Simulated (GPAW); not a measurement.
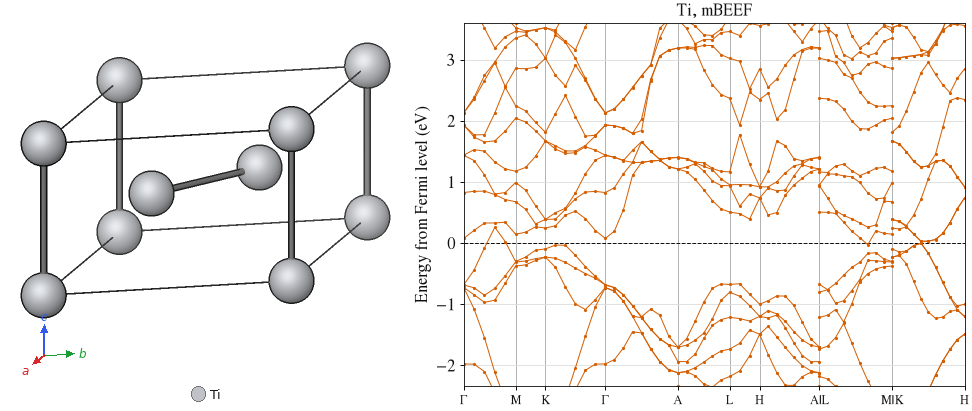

Band structure, beside the structure. Energies are counted from the Fermi level.

The material is Ti, space group P6/mmm, 3 atoms in the cell; a = 4.567 Å, c = 2.826 Å (hexagonal axes).

Method: mBEEF, GPAW PAW data sets (gpaw-data 1.2.1), no spin polarisation, no spin-orbit coupling, 5×5×7 k mesh, 600 eV cutoff, Fermi-Dirac smearing of 0.05 eV (GPAW 26.7.0).

**Metal, semiconductor or insulator?**

A metal: bands cross the Fermi level along this path.

**Which levels at H lie nearest to the Fermi level?**

At H the nearest levels lie 1.00 eV below and 0.74 eV above the Fermi level.

The PAW data sets were made with another functional. This isn't the form of Ti at room conditions, which is hcp. Bands are joined in order of energy, so crossings between the computed points show as narrow gaps.

The mBEEF band structure behind this (3 atoms in its input) took 3.2 min of wall time on one thread of Arm Neoverse V1. The host was shared, so the time is rough.
